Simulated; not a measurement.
# Si interstitial in Si: how the atoms around it move

A Si interstitial in Si, a crystal with space group Fd3̄m: charge state −1, in a supercell of 73 atoms whose total spin moment was set to 1 μB. The atoms were relaxed with PBEsol.

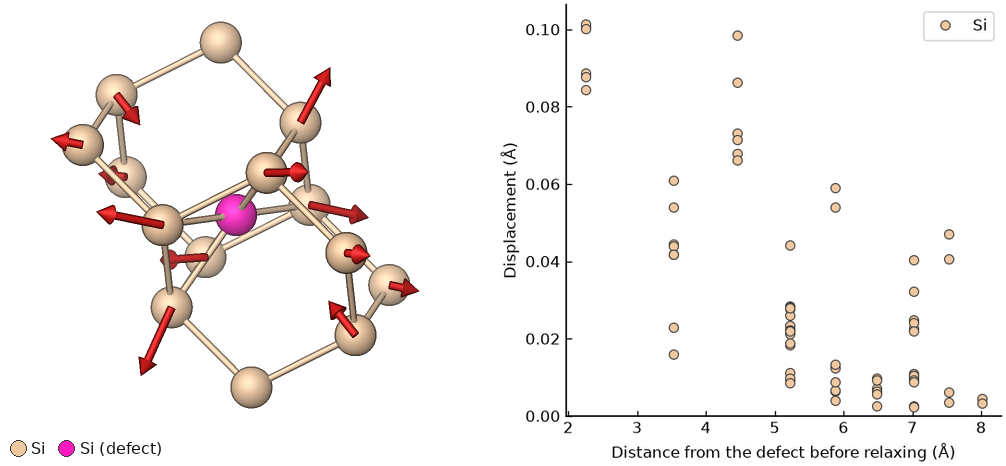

Left: the surroundings of the defect before relaxing, with arrows 15 times as long as the displacements. Right: how far each other atom moves.

The nearest neighbours of the Si atom are six Si. Their distance from it grows from 2.25 to 2.34 Å on average. The largest displacement of another atom is 0.10 Å; beyond 5.8 Å, half the shortest distance between a defect and its periodic image, no atom moves by more than 0.06 Å.

The run (relaxation of atoms, PBEsol, spin-polarised, Si, 73 atoms, charge -1, k-mesh 1×1×1, cutoff 420 eV) took 71 s on 4 threads of Arm Neoverse V2, shared host.
